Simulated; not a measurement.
# CH₄Cl₂NV: single points with varied inputs

How do the results and run time of CH₄Cl₂NV respond when the settings are drawn wide?

Method: the settings change from run to run; program: unnamed code, Gaussian basis.

## (1) The geometry

The geometry comes from an earlier relaxation with PBE0-D4 in a triple-zeta def2 set; it is a stationary point, not always the lowest conformer.

SMILES `[CH3][V](=[NH])([Cl])[Cl]`, 9 atoms, charge 0, spin multiplicity 1.

Atoms are counted from 1 here; the program's logs count them from 0.

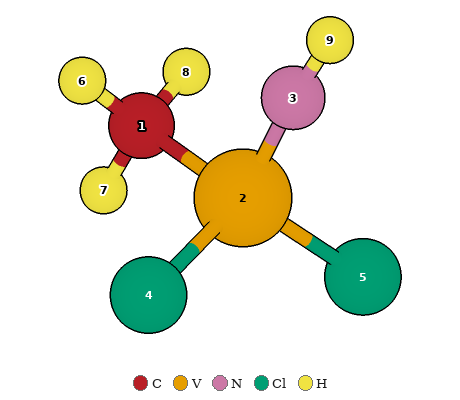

The structure; carbon red, vanadium amber, nitrogen pink, chlorine teal, hydrogen yellow; atoms are numbered from 1 in the order of the file.

## (2) BHLYP/def2-TZVPD

Options: D3(BJ) with three-body dispersion.

Contents of in.yaml:

```yaml
crystal:
  periodic: [false, false, false]
  atoms:
    - {symbol: C, position_ang: [-1.232680, -0.087312, -0.276446]}
    - {symbol: V, position_ang: [0.746628, 0.137727, -0.222721]}
    - {symbol: N, position_ang: [1.058552, -0.158705, 1.312153]}
    - {symbol: Cl, position_ang: [1.597609, -1.386234, -1.481177]}
    - {symbol: Cl, position_ang: [1.169652, 2.192170, -0.702975]}
    - {symbol: H, position_ang: [-1.487041, -1.105311, 0.022485]}
    - {symbol: H, position_ang: [-1.521657, 0.103998, -1.314307]}
    - {symbol: H, position_ang: [-1.694956, 0.632478, 0.400729]}
    - {symbol: H, position_ang: [1.363884, -0.328801, 2.262270]}
basis:
  gaussian: {orbitals: def2-TZVPD}
hamiltonian: {xc: {name: BHLYP}, dispersion: d3bjatm}
output: {forces: true}
```

On the command line:

```bash
$ dft run in.yaml --threads 4 --pin off --events-out ev --progress --plain --max-ram 10444MiB
```

Log, cut to the lines that bear on the results:

```text
Functional definition: BHLYP
  name "BHLYP"
  cite "Becke, J. Chem. Phys. 98, 1372 (1993) doi:10.1063/1.464304"
  cite "Becke, Phys. Rev. A 38, 3098 (1988) doi:10.1103/PhysRevA.38.3098"
  cite "Lee, Yang & Parr, Phys. Rev. B 37, 785 (1988) doi:10.1103/PhysRevB.37.785"
[...]
1858 factors; their error is unknown
[...]
mean field -53325.93747240 eV, -1959.6920564921 hartree, gradient 3.5e-5 eV, S^2 0.000000; 0 other end points of the search recorded, 0 dependent functions left out
[...]
reference -53325.93769472 eV, -1959.6920646621 hartree; 37, 37 occupied and 213, 213 virtual orbitals, 1858 factors
Total energy: -53326.35788710 eV, -1959.7075064474 hartree
Atom 0 at    -1.232680    -0.087312    -0.276446 Å, force    -0.249684    -0.032004     0.009016 eV/Å
Atom 1 at     0.746628     0.137727    -0.222721 Å, force     0.082438    -0.158253     0.773896 eV/Å
Atom 2 at     1.058552    -0.158705     1.312153 Å, force    -0.042399     0.043808    -0.225692 eV/Å
Atom 3 at     1.597609    -1.386234    -1.481177 Å, force     0.005561    -0.069086    -0.100645 eV/Å
Atom 4 at     1.169652     2.192170    -0.702975 Å, force    -0.015126     0.103553    -0.063189 eV/Å
Atom 5 at    -1.487041    -1.105311     0.022485 Å, force     0.093702     0.295307    -0.105184 eV/Å
Atom 6 at    -1.521657     0.103998    -1.314307 Å, force     0.090152    -0.051687     0.287121 eV/Å
Atom 7 at    -1.694956     0.632478     0.400729 Å, force     0.152477    -0.196602    -0.212259 eV/Å
Atom 8 at     1.363884    -0.328801     2.262270 Å, force    -0.117120     0.064963    -0.363064 eV/Å
Dipole moment:    -0.300103    -0.130698     0.435916 e Å
```

It took 7 s on 4 threads of Arm Neoverse V2, shared host; peak memory 0.97 GiB.

Largest force 0.794 eV/Å, dipole 2.62 D.

## (3) B2PLYP/def2-TZVPD

Options: a point charge of 1.00 e beside it.

Changes to in.yaml since step 2:

```diff
@@ -13,4 +13,3 @@
 basis:
-  gaussian: {orbitals: def2-TZVPD}
-hamiltonian: {xc: {name: BHLYP}, dispersion: d3bjatm}
-output: {forces: true}
+  gaussian: {orbitals: def2-TZVPD, point_charges: [{charge: 1.00, position_ang: [6.348, 0.325, -0.149]}]}
+hamiltonian: {xc: {name: B2PLYP}}
```

Launched as before.

Log, cut to the lines that bear on the results:

```text
Functional definition: B2PLYP
  name "B2PLYP"
  cite "Grimme, J. Chem. Phys. 124, 034108 (2006) doi:10.1063/1.2148954"
  cite "Becke, Phys. Rev. A 38, 3098 (1988) doi:10.1103/PhysRevA.38.3098"
  cite "Lee, Yang & Parr, Phys. Rev. B 37, 785 (1988) doi:10.1103/PhysRevB.37.785"
[...]
1718 factors; integrals over basis functions are off by at most 1.1e-3 eV
[...]
mean field -53303.80536068 eV, -1958.8787163882 hartree, gradient 7.4e-6 eV, S^2 0.000000; 0 other end points of the search recorded, 0 dependent functions left out
17 core orbitals not correlated: weight in the atoms' cores, before any rotation towards them, 1.000 or more for the frozen orbitals, at most 0.000 for the correlated occupied ones
reference -53303.80556731 eV, -1958.8787239816 hartree; 20, 20 occupied and 213, 213 virtual orbitals, 1718 factors
second order -48.16767779 eV of doubles, -0.00000000 eV of singles
Total energy: -53316.81084031 eV, -1959.3566589491 hartree
```

It took 13 s on 4 threads of Arm Neoverse V2, shared host; peak memory 1 GiB.

## (4) RPBE/def2-mTZVPP

Options: high accuracy, the search for lower states set to full.

Changes to in.yaml since step 3:

```diff
@@ -13,3 +13,6 @@
 basis:
-  gaussian: {orbitals: def2-TZVPD, point_charges: [{charge: 1.00, position_ang: [6.348, 0.325, -0.149]}]}
-hamiltonian: {xc: {name: B2PLYP}}
+  gaussian: {orbitals: def2-mTZVPP}
+hamiltonian: {xc: {name: RPBE}}
+accuracy: high
+scf: {lower_state_search: full}
+output: {forces: true}
```

Launched as before.

Log, cut to the lines that bear on the results:

```text
Functional definition: RPBE
  name "RPBE"
  cite "Hammer, Hansen & Nørskov, Phys. Rev. B 59, 7413 (1999) doi:10.1103/PhysRevB.59.7413"
  cite "Perdew, Burke & Ernzerhof, Phys. Rev. Lett. 77, 3865 (1996) doi:10.1103/PhysRevLett.77.3865"
[...]
2985 factors; integrals over basis functions are off by at most 2.0e-8 eV
[...]
mean field -53326.72413861 eV, -1959.7209659422 hartree, gradient 2.7e-8 eV, S^2 0.000000; 2 other end points of the search recorded, 0 dependent functions left out
[...]
reference -53326.72414263 eV, -1959.7209660898 hartree; 37, 37 occupied and 113, 113 virtual orbitals, 2985 factors
Total energy: -53326.72414263 eV, -1959.7209660898 hartree
Atom 0 at    -1.232680    -0.087312    -0.276446 Å, force    -0.293703    -0.027845    -0.034051 eV/Å
Atom 1 at     0.746628     0.137727    -0.222721 Å, force    -0.264656     0.282663    -1.444918 eV/Å
Atom 2 at     1.058552    -0.158705     1.312153 Å, force     0.316415    -0.312325     1.609675 eV/Å
Atom 3 at     1.597609    -1.386234    -1.481177 Å, force     0.328185    -0.517489    -0.413420 eV/Å
Atom 4 at     1.169652     2.192170    -0.702975 Å, force     0.182447     0.700759    -0.148569 eV/Å
Atom 5 at    -1.487041    -1.105311     0.022485 Å, force    -0.121642    -0.278872     0.093199 eV/Å
Atom 6 at    -1.521657     0.103998    -1.314307 Å, force    -0.115854     0.045345    -0.272006 eV/Å
Atom 7 at    -1.694956     0.632478     0.400729 Å, force    -0.176745     0.180976     0.193300 eV/Å
Atom 8 at     1.363884    -0.328801     2.262270 Å, force     0.145553    -0.073212     0.416790 eV/Å
Dipole moment:    -0.199936    -0.109088     0.391645 e Å
```

It took 8.5 s on 4 threads of Arm Neoverse V2, shared host; peak memory 0.57 GiB.

Largest force 1.670 eV/Å, dipole 2.18 D.

## (5) r2SCAN50/6-31G*

Options: atoms shaken by 0.08 Å, high accuracy.

Contents of in.yaml:

```yaml
crystal:
  periodic: [false, false, false]
  atoms:
    - {symbol: C, position_ang: [-1.160061, 0.083008, -0.320333]}
    - {symbol: V, position_ang: [0.809873, 0.012351, -0.177538]}
    - {symbol: N, position_ang: [1.047866, -0.189092, 1.252127]}
    - {symbol: Cl, position_ang: [1.602932, -1.248292, -1.386332]}
    - {symbol: Cl, position_ang: [1.210130, 2.067629, -0.685430]}
    - {symbol: H, position_ang: [-1.377469, -1.272694, 0.072328]}
    - {symbol: H, position_ang: [-1.476027, 0.214750, -1.343586]}
    - {symbol: H, position_ang: [-1.726636, 0.775487, 0.425487]}
    - {symbol: H, position_ang: [1.294999, -0.361764, 2.281762]}
basis:
  gaussian: {orbitals: "6-31G*"}
hamiltonian: {xc: {name: r2SCAN50}}
accuracy: high
output: {forces: true}
```

Launched as before.

Log, cut to the lines that bear on the results:

```text
Functional definition: r2SCAN50
  name "r2SCAN50"
  cite "Bursch, Neugebauer, Ehlert & Grimme, J. Chem. Phys. 156, 134105 (2022) doi:10.1063/5.0086040"
  cite "Furness, Kaplan, Ning, Perdew & Sun, J. Phys. Chem. Lett. 11, 8208 (2020) doi:10.1021/acs.jpclett.0c02405"
  cite "Furness, Kaplan, Ning, Perdew & Sun, J. Phys. Chem. Lett. 11, 9248 (2020) doi:10.1021/acs.jpclett.0c03077"
  parent r2scan
[...]
2547 factors; integrals over basis functions are off by at most 4.0e-9 eV
[...]
mean field -53314.64065500 eV, -1959.2769061097 hartree, gradient 7.7e-8 eV, S^2 0.000000; 0 other end points of the search recorded, 0 dependent functions left out
[...]
reference -53314.64065621 eV, -1959.2769061543 hartree; 37, 37 occupied and 75, 75 virtual orbitals, 2547 factors
Total energy: -53314.64065621 eV, -1959.2769061543 hartree
Atom 0 at    -1.160061     0.083008    -0.320333 Å, force    -1.360778    -3.193574     3.223481 eV/Å
Atom 1 at     0.809873     0.012351    -0.177538 Å, force    -4.549450     6.606774    -4.254034 eV/Å
Atom 2 at     1.047866    -0.189092     1.252127 Å, force     1.899478    -1.866354    10.536529 eV/Å
Atom 3 at     1.602932    -1.248292    -1.386332 Å, force     2.847528    -4.830020    -4.071403 eV/Å
Atom 4 at     1.210130     2.067629    -0.685430 Å, force     0.244456     0.170469     0.029984 eV/Å
Atom 5 at    -1.377469    -1.272694     0.072328 Å, force     0.419322     4.435478    -1.372518 eV/Å
Atom 6 at    -1.476027     0.214750    -1.343586 Å, force    -0.142318    -0.084262    -0.155553 eV/Å
Atom 7 at    -1.726636     0.775487     0.425487 Å, force     1.159619    -1.644935    -1.539355 eV/Å
Atom 8 at     1.294999    -0.361764     2.281762 Å, force    -0.517857     0.406422    -2.397131 eV/Å
Dipole moment:    -0.157686    -0.414056     0.512866 e Å
```

Wall time 12 s (4 threads of Arm Neoverse V2, shared host); peak memory 0.67 GiB.

Largest force 10.868 eV/Å, dipole 3.26 D.

## (6) B97M-V/def2-mTZVPP

Options: atoms shaken by 0.15 Å.

Contents of in.yaml:

```yaml
crystal:
  periodic: [false, false, false]
  atoms:
    - {symbol: C, position_ang: [-1.300416, -0.085234, -0.672812]}
    - {symbol: V, position_ang: [0.757413, 0.224968, -0.188836]}
    - {symbol: N, position_ang: [1.212299, -0.444728, 1.229261]}
    - {symbol: Cl, position_ang: [1.707765, -1.115038, -1.464945]}
    - {symbol: Cl, position_ang: [1.364776, 2.203058, -0.462523]}
    - {symbol: H, position_ang: [-1.438490, -1.266932, -0.156252]}
    - {symbol: H, position_ang: [-1.691115, 0.007158, -1.460872]}
    - {symbol: H, position_ang: [-1.506617, 0.690475, 0.719455]}
    - {symbol: H, position_ang: [1.018187, -0.328022, 2.303814]}
basis:
  gaussian: {orbitals: def2-mTZVPP}
hamiltonian: {xc: {name: B97M-V}}
```

Launched as before.

Log, cut to the lines that bear on the results:

```text
Functional definition: B97M-V
  name "B97M-V"
  cite "Mardirossian & Head-Gordon, J. Chem. Phys. 142, 074111 (2015) doi:10.1063/1.4907719"
  cite "Becke, J. Chem. Phys. 107, 8554 (1997) doi:10.1063/1.475007"
  cite "Vydrov & Van Voorhis, J. Chem. Phys. 133, 244103 (2010) doi:10.1063/1.3521275"
  # Of w^i u^j: cxij and so on, Table III.
[...]
  gx(w, u) = cx00 + cx01*u + cx02*u^2 + (cx10 + cx11*u)*w
  gss(w, u) = css00 + css02*u^2 + css10*w + (css32*w^3 + css42*w^4)*u^2
  gos(w, u) = cos00 + cos01*u + cos03*u^3 + cos10*w + cos32*w^3*u^2
[...]
      + integral(e_c_pw_mod_opposite_spin*gos(b97_w_opposite, b97_u_opposite)) + vv10(b, c)
1452 factors; their error is unknown
[...]
mean field -53312.42215160 eV, -1959.1953776137 hartree, gradient 2.5e-5 eV, S^2 0.000000; 0 other end points of the search recorded, 0 dependent functions left out
reference -53312.42221012 eV, -1959.1953797643 hartree; 37, 37 occupied and 113, 113 virtual orbitals, 1452 factors
Total energy: -53312.42221012 eV, -1959.1953797643 hartree
```

Run time: 7.5 s. Hardware: 4 threads of Arm Neoverse V2, shared host.

## (7) B97/def2-TZVP

Options: atoms shaken by 0.08 Å, a grid of angular degree 11, the search for lower states set to off.

Contents of in.yaml:

```yaml
crystal:
  periodic: [false, false, false]
  atoms:
    - {symbol: C, position_ang: [-1.167629, -0.095828, -0.277544]}
    - {symbol: V, position_ang: [0.782720, -0.022638, -0.222437]}
    - {symbol: N, position_ang: [1.005536, -0.113050, 1.440522]}
    - {symbol: Cl, position_ang: [1.497866, -1.354111, -1.475612]}
    - {symbol: Cl, position_ang: [1.141365, 2.265453, -0.665390]}
    - {symbol: H, position_ang: [-1.523203, -1.075478, -0.054261]}
    - {symbol: H, position_ang: [-1.548537, 0.095978, -1.221483]}
    - {symbol: H, position_ang: [-1.724974, 0.716659, 0.597599]}
    - {symbol: H, position_ang: [1.310689, -0.282457, 2.362849]}
basis:
  gaussian: {orbitals: def2-TZVP, final_grid: {core_spheres: 5, valence_spheres: 4, degree: 11}}
hamiltonian: {xc: {name: B97}}
scf: {lower_state_search: off}
```

Same command.

Log, cut to the lines that bear on the results:

```text
Functional definition: B97
  name "B97"
  cite "Becke, J. Chem. Phys. 107, 8554 (1997) doi:10.1063/1.475007"
[...]
      + integral(e_c_pw_opposite_spin*poly(b97_u_opposite, cos0, cos1, cos2))
[...]
1499 factors; their error is unknown
[...]
mean field -53321.65977873 eV, -1959.5348541491 hartree, gradient 3.2e-6 eV, S^2 0.000000; 0 other end points of the search recorded, 0 dependent functions left out
reference -53321.65979895 eV, -1959.5348548924 hartree; 37, 37 occupied and 168, 168 virtual orbitals, 1499 factors
Total energy: -53321.65979895 eV, -1959.5348548924 hartree
Checks for a lower state left out: stability, starts, cluster_reference, orbital_swaps, neighbouring_geometries, increment
```

Wall time 1.6 s (4 threads of Arm Neoverse V2, shared host).

## (8) SVWN5/pcseg-2

Options: high accuracy.

Contents of in.yaml:

```yaml
crystal:
  periodic: [false, false, false]
  atoms:
    - {symbol: C, position_ang: [-1.232680, -0.087312, -0.276446]}
    - {symbol: V, position_ang: [0.746628, 0.137727, -0.222721]}
    - {symbol: N, position_ang: [1.058552, -0.158705, 1.312153]}
    - {symbol: Cl, position_ang: [1.597609, -1.386234, -1.481177]}
    - {symbol: Cl, position_ang: [1.169652, 2.192170, -0.702975]}
    - {symbol: H, position_ang: [-1.487041, -1.105311, 0.022485]}
    - {symbol: H, position_ang: [-1.521657, 0.103998, -1.314307]}
    - {symbol: H, position_ang: [-1.694956, 0.632478, 0.400729]}
    - {symbol: H, position_ang: [1.363884, -0.328801, 2.262270]}
basis:
  gaussian: {orbitals: pcseg-2}
hamiltonian: {xc: {name: SVWN5}}
accuracy: high
output: {forces: true}
```

Same command.

Log, cut to the lines that bear on the results:

```text
Functional definition: SVWN5
  name "SVWN5"
  cite "Dirac, Proc. Camb. Phil. Soc. 26, 376 (1930) doi:10.1017/S0305004100016108"
  cite "Slater, Phys. Rev. 81, 385 (1951) doi:10.1103/PhysRev.81.385"
  cite "Vosko, Wilk & Nusair, Can. J. Phys. 58, 1200 (1980) doi:10.1139/p80-159"
[...]
4287 factors; integrals over basis functions are off by at most 1.4e-8 eV
[...]
mean field -53171.92138542 eV, -1954.0320696914 hartree, gradient 2.8e-8 eV, S^2 0.000000; 0 other end points of the search recorded, 0 dependent functions left out
[...]
reference -53171.92138965 eV, -1954.0320698470 hartree; 37, 37 occupied and 203, 203 virtual orbitals, 4287 factors
Total energy: -53171.92138965 eV, -1954.0320698470 hartree
Atom 0 at    -1.232680    -0.087312    -0.276446 Å, force     0.472579     0.063963    -0.034652 eV/Å
Atom 1 at     0.746628     0.137727    -0.222721 Å, force    -0.235719     0.184918    -0.979347 eV/Å
Atom 2 at     1.058552    -0.158705     1.312153 Å, force     0.021295    -0.025221     0.126973 eV/Å
Atom 3 at     1.597609    -1.386234    -1.481177 Å, force    -0.119368     0.251705     0.234011 eV/Å
Atom 4 at     1.169652     2.192170    -0.702975 Å, force    -0.048016    -0.345280     0.104111 eV/Å
Atom 5 at    -1.487041    -1.105311     0.022485 Å, force    -0.067887    -0.290362     0.117793 eV/Å
Atom 6 at    -1.521657     0.103998    -1.314307 Å, force    -0.044422     0.057141    -0.286976 eV/Å
Atom 7 at    -1.694956     0.632478     0.400729 Å, force    -0.125822     0.193144     0.223053 eV/Å
Atom 8 at     1.363884    -0.328801     2.262270 Å, force     0.147362    -0.090007     0.495035 eV/Å
Dipole moment:    -0.212702    -0.108207     0.380565 e Å
```

Run time: 14 s. Hardware: 4 threads of Arm Neoverse V2, shared host; peak memory 1.5 GiB.

Largest force 1.024 eV/Å, dipole 2.16 D.

## (9) wB97X-V/def2-mTZVPP

This run has high accuracy.

Changes to in.yaml since step 8:

```diff
@@ -13,4 +13,4 @@
 basis:
-  gaussian: {orbitals: pcseg-2}
-hamiltonian: {xc: {name: SVWN5}}
+  gaussian: {orbitals: def2-mTZVPP}
+hamiltonian: {xc: {name: wB97X-V}}
 accuracy: high
```

Same command.

Log, cut to the lines that bear on the results:

```text
Functional definition: wB97X-V
  name "wB97X-V"
  cite "Mardirossian & Head-Gordon, Phys. Chem. Chem. Phys. 16, 9904 (2014) doi:10.1039/C3CP54374A"
  cite "Becke, J. Chem. Phys. 107, 8554 (1997) doi:10.1063/1.475007"
  cite "Vydrov & Van Voorhis, J. Chem. Phys. 133, 244103 (2010) doi:10.1063/1.3521275"
[...]
      + integral(e_c_pw_opposite_spin*poly(b97_u_opposite, cos0, cos1)) + vv10(b, c)
2985 factors; integrals over basis functions are off by at most 2.0e-8 eV
489 factors; integrals over basis functions are off by at most 2.4e-9 eV
[...]
mean field -53320.84520299 eV, -1959.5049190431 hartree, gradient 2.1e-8 eV, S^2 0.000000; 0 other end points of the search recorded, 0 dependent functions left out
[...]
reference -53320.84520281 eV, -1959.5049190361 hartree; 37, 37 occupied and 113, 113 virtual orbitals, 2985 factors
Total energy: -53320.84520281 eV, -1959.5049190361 hartree
Atom 0 at    -1.232680    -0.087312    -0.276446 Å, force     0.025517    -0.001993     0.022458 eV/Å
Atom 1 at     0.746628     0.137727    -0.222721 Å, force    -0.020352    -0.015377     0.060254 eV/Å
Atom 2 at     1.058552    -0.158705     1.312153 Å, force    -0.038477    -0.010426     0.025970 eV/Å
Atom 3 at     1.597609    -1.386234    -1.481177 Å, force     0.073764    -0.165278    -0.123079 eV/Å
Atom 4 at     1.169652     2.192170    -0.702975 Å, force     0.028466     0.213139    -0.040870 eV/Å
Atom 5 at    -1.487041    -1.105311     0.022485 Å, force    -0.032795    -0.059521     0.006193 eV/Å
Atom 6 at    -1.521657     0.103998    -1.314307 Å, force    -0.028356     0.007914    -0.051885 eV/Å
Atom 7 at    -1.694956     0.632478     0.400729 Å, force    -0.045126     0.042819     0.028477 eV/Å
Atom 8 at     1.363884    -0.328801     2.262270 Å, force     0.037359    -0.011277     0.072481 eV/Å
Dipole moment:    -0.268975    -0.135587     0.475524 e Å
```

Wall time 48 s (4 threads of Arm Neoverse V2, shared host); peak memory 1.1 GiB.

Largest force 0.219 eV/Å, dipole 2.70 D.

## (10) r2SCANh/def2-SVP

Set apart from the defaults: atoms shaken by 0.08 Å, D3(BJ) dispersion, high accuracy.

Contents of in.yaml:

```yaml
crystal:
  periodic: [false, false, false]
  atoms:
    - {symbol: C, position_ang: [-1.174080, -0.040067, -0.406138]}
    - {symbol: V, position_ang: [0.797007, 0.104430, -0.050729]}
    - {symbol: N, position_ang: [1.019097, -0.176673, 1.218224]}
    - {symbol: Cl, position_ang: [1.566552, -1.302897, -1.647171]}
    - {symbol: Cl, position_ang: [1.142882, 2.242374, -0.734839]}
    - {symbol: H, position_ang: [-1.564174, -1.024765, -0.004420]}
    - {symbol: H, position_ang: [-1.522898, 0.144742, -1.423223]}
    - {symbol: H, position_ang: [-1.796991, 0.631063, 0.455204]}
    - {symbol: H, position_ang: [1.394943, -0.335350, 2.204427]}
basis:
  gaussian: {orbitals: def2-SVP}
hamiltonian: {xc: {name: r2SCANh}, dispersion: d3bj}
accuracy: high
```

The command is unchanged.

Log, cut to the lines that bear on the results:

```text
Warning: the engine holds no damping parameters fitted to this dispersion correction and functional, so the run takes those fitted to r2scanh beside the three-body term, which d3bj leaves out (hamiltonian.dispersion, under Limitations)
Functional definition: r2SCANh
  name "r2SCANh"
  cite "Bursch, Neugebauer, Ehlert & Grimme, J. Chem. Phys. 156, 134105 (2022) doi:10.1063/5.0086040"
  cite "Furness, Kaplan, Ning, Perdew & Sun, J. Phys. Chem. Lett. 11, 8208 (2020) doi:10.1021/acs.jpclett.0c02405"
  cite "Furness, Kaplan, Ning, Perdew & Sun, J. Phys. Chem. Lett. 11, 9248 (2020) doi:10.1021/acs.jpclett.0c03077"
  parent r2scan
[...]
2619 factors; integrals over basis functions are off by at most 5.6e-9 eV
[...]
mean field -53306.94987218 eV, -1958.9942750543 hartree, gradient 3.3e-8 eV, S^2 0.000000; 0 other end points of the search recorded, 0 dependent functions left out
reference -53306.94987457 eV, -1958.9942751420 hartree; 37, 37 occupied and 78, 78 virtual orbitals, 2619 factors
Total energy: -53307.03176831 eV, -1958.9972846814 hartree
```

Run time: 8 s. Hardware: 4 threads of Arm Neoverse V2, shared host; peak memory 0.69 GiB.

## (11) The runs in one table

```csv
level,charge,multiplicity,geometry,functions,energy (eV),time
BHLYP/def2-TZVPD,0,1,relaxed,250,-53326.358,7 s
B2PLYP/def2-TZVPD,0,1,"relaxed, point charge",250,-53316.811,13 s
RPBE/def2-mTZVPP,0,1,relaxed,150,-53326.724,8.5 s
r2SCAN50/6-31G*,0,1,shaken,112,-53314.641,12 s
B97M-V/def2-mTZVPP,0,1,shaken,150,-53312.422,7.5 s
B97/def2-TZVP,0,1,shaken,205,-53321.660,1.6 s
SVWN5/pcseg-2,0,1,relaxed,240,-53171.921,14 s
wB97X-V/def2-mTZVPP,0,1,relaxed,150,-53320.845,48 s
r2SCANh/def2-SVP,0,1,shaken,115,-53307.032,8 s
```

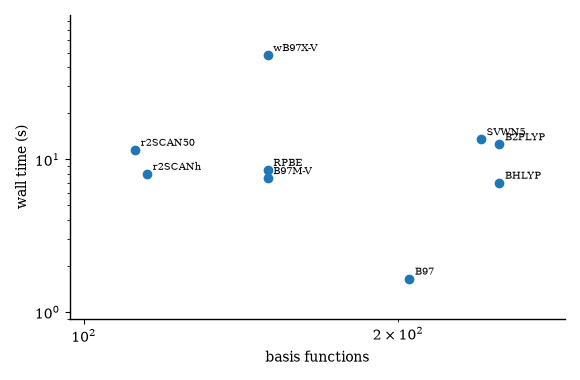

Wall time against the number of basis functions (shared host).

## (12) Outcome

| quantity | value |
| --- | --- |
| runs | 9 |
| quickest | B97/def2-TZVP, 1.6 s |
| slowest | wB97X-V/def2-mTZVPP, 48 s |
| spread of total energies, same state and geometry | 154.8 eV |
| dipole, same state and geometry | 2.16 to 2.70 D |

What this shows: wB97X-V/def2-mTZVPP took 29 times as long as B97/def2-TZVP. The jobs differ in tasks and options as well as level. The totals spread over 155 eV; they can't be compared across methods or bases. At the PBE0-D4/def2-TZVP geometry and in the same state, runs without warnings or point charges leave forces up to 1.67 eV/Å (RPBE/def2-mTZVPP), against 10.9 eV/Å where the atoms were moved. At that geometry and state the dipole changes by 25 % between the lowest and highest value.
